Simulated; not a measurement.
# Single-point calculation of C10F (part 1 of 2)

C10F (slab, 22 atoms in the cell), computed with DFT PBE, scalar-relativistic, plane waves, PAW, PAW set soft_1, no spin polarisation.

The structure derives from an entry of the Crystallography Open Database. Figures and captions count atoms from 1; the log counts them from 0 in places.

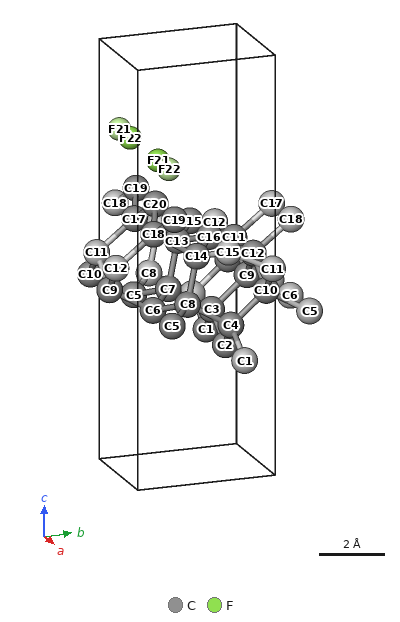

Fig. 1: The structure as given in the input (ball-and-stick view of the cell of the calculation, with the vacuum cut short, seen slightly off an axis; neighbours outside the cell are drawn fainter; atoms are numbered from 1 in the order of the input). An atom can appear more than once, as a periodic image. Near neighbours in the periodic cell (some may lie outside the picture): C has 2 C at 1.48 to 1.54 Å; C has 4 C at 1.48 to 1.58 Å; C has 3 C at 1.48 to 1.57 Å; F has 1 F at 1.42 Å.

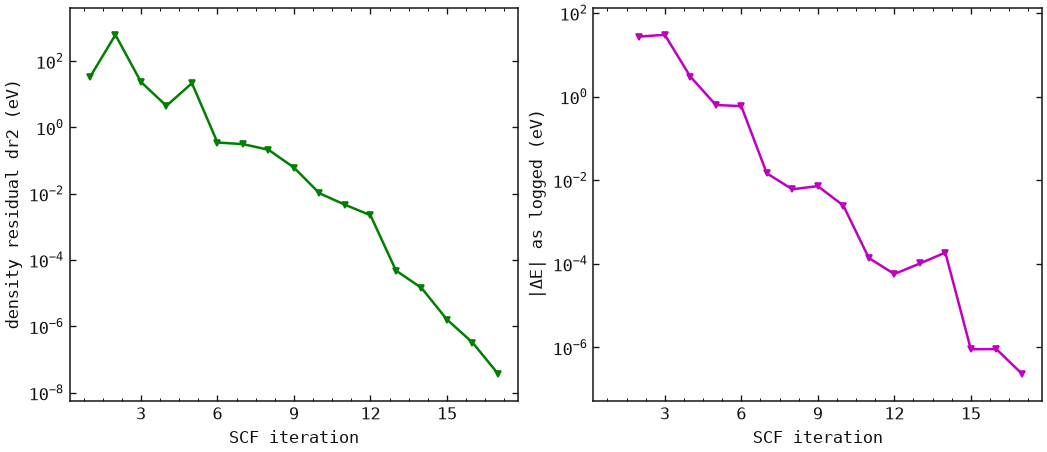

Fig. 2: Convergence of the self-consistent field: density residual dr2 and size of the energy change against the SCF iteration. The residual falls unevenly and jumps up by a factor of two or more 2 times on the way down.

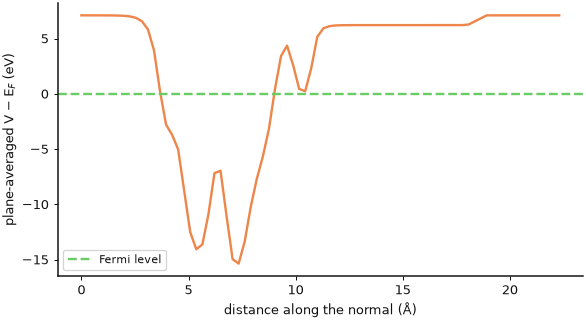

Fig. 3: Plane average of the electrostatic potential energy of an electron across the cell, from the Fermi level. The vacuum level lies 6.21 eV above the Fermi level on the upper side and 7.10 eV on the lower.

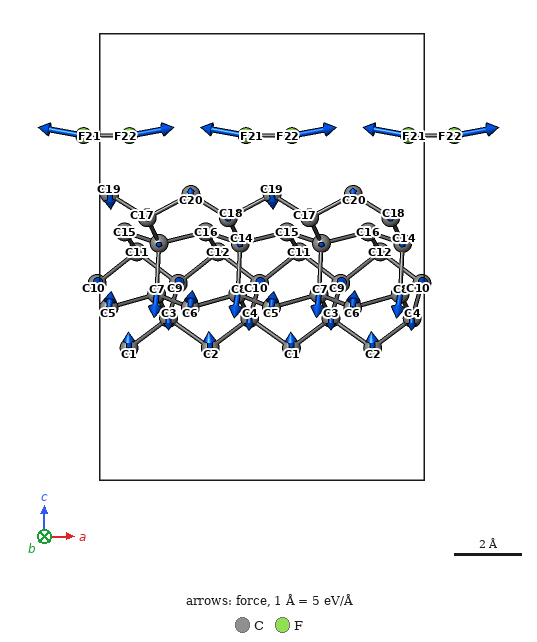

Fig. 4: Forces on the atoms as blue arrows (ball-and-stick view of the 2 × 1 repeat of the cell, with the vacuum cut short, along the b axis; atoms are numbered from 1 in the order of the input); the smallest are left out. The largest act on F21, F22 (7.16 eV/Å); C8 (4.09 eV/Å); C7 (4.06 eV/Å); C6 (2.99 eV/Å), among others. The geometry is not a stationary point of this energy.

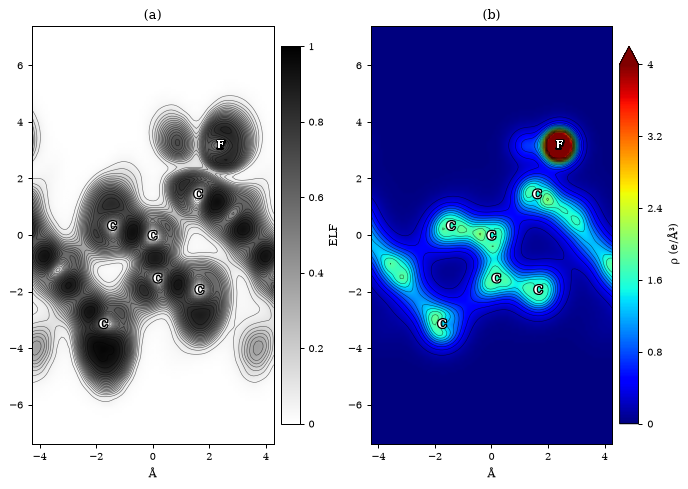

Fig. 5: (a) electron localisation function; (b) valence pseudo-density on the (110) plane of the calculation cell, a cut from vacuum to vacuum. Atoms in the plane: C and F. C–C (1.48 Å): ρ at the midpoint is about 1.8 e/Å³; the ELF peaks at about 0.95 between the atoms, as expected for localised, shared-pair bonding. C–C (1.54 Å): ρ is about 1.6 e/Å³ halfway; the ELF peaks at about 0.95 between the atoms, which marks a covalent bond. The density dies away to nearly zero in the vacuum. Core electrons are frozen (PAW), so the fields are smoothed inside the atomic spheres.

These pictures come from the run below.

## Input file
```yaml
crystal:
  lattice:
    - [5.0231639039, 0.0, 0.0]
    - [-1.255790976, 4.7123390274, 0.0]
    - [0.0, 0.0, 22.5881796767]
  atoms:
    - { symbol: C, position: [0.1817270501, 0.7269082003, 0.1770837694] }
    - { symbol: C, position: [0.6817270501, 0.7269082003, 0.1770837694] }
    - { symbol: C, position: [0.4247982874, 0.6991931497, 0.2162749884] }
    - { symbol: C, position: [0.9247982874, 0.6991931497, 0.2162749884] }
    - { symbol: C, position: [0.0586753989, 0.2347015955, 0.2305120015] }
    - { symbol: C, position: [0.5586753989, 0.2347015955, 0.2305120015] }
    - { symbol: C, position: [0.3511126074, 0.4044504294, 0.2482688348] }
    - { symbol: C, position: [0.8511126074, 0.4044504294, 0.2482688348] }
    - { symbol: C, position: [0.4849897188, 0.9399588753, 0.2625058479] }
    - { symbol: C, position: [0.9849897188, 0.9399588753, 0.2625058479] }
    - { symbol: C, position: [0.2292626794, 0.9170064995, 0.3042179586] }
    - { symbol: C, position: [0.7292626794, 0.9170064995, 0.3042179586] }
    - { symbol: C, position: [0.3665495776, 0.4663725102, 0.3154390383] }
    - { symbol: C, position: [0.8665495776, 0.4663725102, 0.3154390383] }
    - { symbol: C, position: [0.1543040089, 0.6171751838, 0.3306208361] }
    - { symbol: C, position: [0.6543040089, 0.6171751838, 0.3306208361] }
    - { symbol: C, position: [0.2933854647, 0.173795389, 0.3493247102] }
    - { symbol: C, position: [0.7933854647, 0.173795389, 0.3493247102] }
    - { symbol: C, position: [0.0625066311, 0.2503426681, 0.3802068073] }
    - { symbol: C, position: [0.5625066311, 0.2503426681, 0.3802068073] }
    - { symbol: F, position: [-0.097959714, 1.173795389, 0.4581236658] }
    - { symbol: F, position: [0.1847306435, 1.173795389, 0.4581236658] }
basis:
  ecutwfc: 420
kpoints:
  mp_grid: { grid: [6, 6, 1] }
hamiltonian:
  xc: pbe
  pseudopotentials: { kind: paw, paw: { folder: soft_1 } }
scf:
  occupations: { method: gaussian, width: 0.05 }
output:
  forces: true
  eigenvalues: true
  write_density: true
  write_potential: true
  elf: true
  volumetric_format: npy
efield:
  axis: 3
  dipole_correction: true
  ramp_width: 0.04
```

Command:
```bash
dft run input.yaml --threads 2 --pin off --max-ram 6144MiB --backend cpu --events-out ev --progress --plain --runs-dir out
```

## Log
```
Engine: dft, aarch64-unknown-linux-gnu
Pseudopotentials: kind: paw
Pseudopotential: C, paw, valence charge 4, recommended cutoff 420 eV (normal), [file]
Pseudopotential: F, paw, valence charge 7, recommended cutoff 420 eV (normal), [file]
Functional definition: PBE
  parameter kappa = 0.804
  parameter beta = 0.06672455060314922
  exchange = pbe_x(kappa = kappa, mu = beta*pi^2/3)
  correlation = pbe_c(beta = beta)
Crystal: 22 atoms, lattice volume = 534.681 Å³
Basis set: ecut = 420 eV, 10443 PW (Γ), exchange–correlation on 72×72×320 points (8 copies of the dense FFT grid, shifted against one another)
Bands: 69, of which v1, the nominal top of the filled ones, is band 47 counted from 1 (46 counted from 0)
Symmetry: 1 space group operations
Space group: P1 (ITA 1), of the structure as read, at distance tolerance 8.1e-5 Å
k-points: 20 of 36 (time reversal used)
Non-local potential: C, projectors of the file, l = 0: 2, l = 1: 2, l = 2: 1
Non-local potential: F, projectors of the file, l = 0: 2, l = 1: 2, l = 2: 1
PAW form: soft (Blöchl's): semilocal exchange-correlation on the pseudo side does not see the compensation charge
PAW one-centre angular grid: C, 110 points (default); XC on 64 Gauss nodes
PAW one-centre angular grid: F, 110 points (default); XC on 64 Gauss nodes
Initial density: superposition of atomic densities (neutral atoms: chi_scale 0, normalization atom)
Initial wavefunctions: pseudopotential atomic-orbital guess
Functional: x = pbe(κ = 0.804, μ = 0.2195149727645171), c = pbe(β = 0.06672455060314922)
```

Time and hardware: the PBE single point behind this (22 atoms in its input) needed 75 s of wall time on 2 threads of Arm Neoverse V1, with a peak memory of 1.1 GiB. The host was shared with other jobs. The program was a development build.
